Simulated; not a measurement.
# How the atoms sit in MnAu

MnAu in the orthorhombic space group Pmma; a = 4.557 Å, b = 2.806 Å and c = 4.750 Å. Cell and atoms were relaxed with PBEsol.

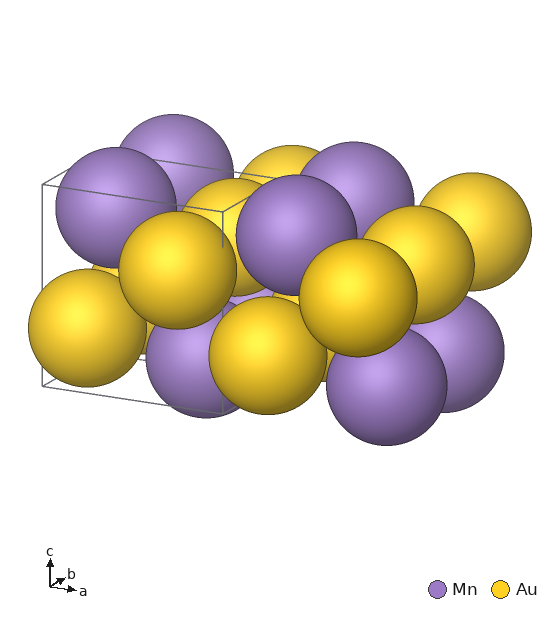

Balls are drawn so that nearest neighbours touch.

Around each Mn lie eight Au and four Mn, at the corners of an anticuboctahedron, 2.70–2.82 Å away. Around each Au lie eight Mn and four Au, at the corners of an anticuboctahedron, two at 2.70 Å and ten at 2.78–2.83 Å.

With 2 formula units in a cell of 60.7 Å³ the density is 13.78 g/cm³. The structure is taken as given: this run doesn't tell whether it is the form that the compound takes at room conditions.

The run (cell relaxation, PBEsol, spin-polarised, MnAu, 8 atoms, k-mesh 8×8×6, cutoff 420 eV) took 12 min on 4 threads of Arm Neoverse V1, shared host.
